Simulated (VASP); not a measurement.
# Bi: electron bands

Bismuth (Bi), trigonal, space group R3̄m (No. 166), with a = 4.517 Å and c = 11.754 Å. These bands were calculated in VASP with the PBEsol functional (6 × 6 × 6 k-points). Zero is the Fermi level.

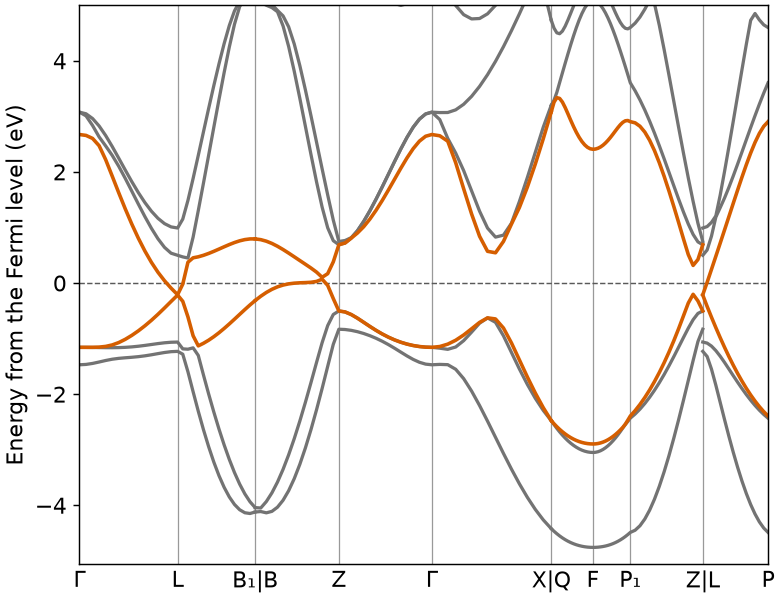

Two bands cross the Fermi level on these lines, so there is no gap. The lowest of them runs from −2.89 eV at F to 0.07 eV between Z and B (about 20 % of the way from Z). Another, higher up, runs from −0.21 eV at L to 3.34 eV between Q and F (about 13 % of the way from Q). No spin–orbit coupling is included, which for Bi changes the bands noticeably.

The run (VASP, SCF and bands, PBEsol, Bi, 2 atoms, k-mesh 6×6×6, cutoff 400 eV) took 51 s on 2 MPI ranks of Intel Xeon Platinum 8259CL at 2.50GHz (Skylake/Cascade Lake), shared host.
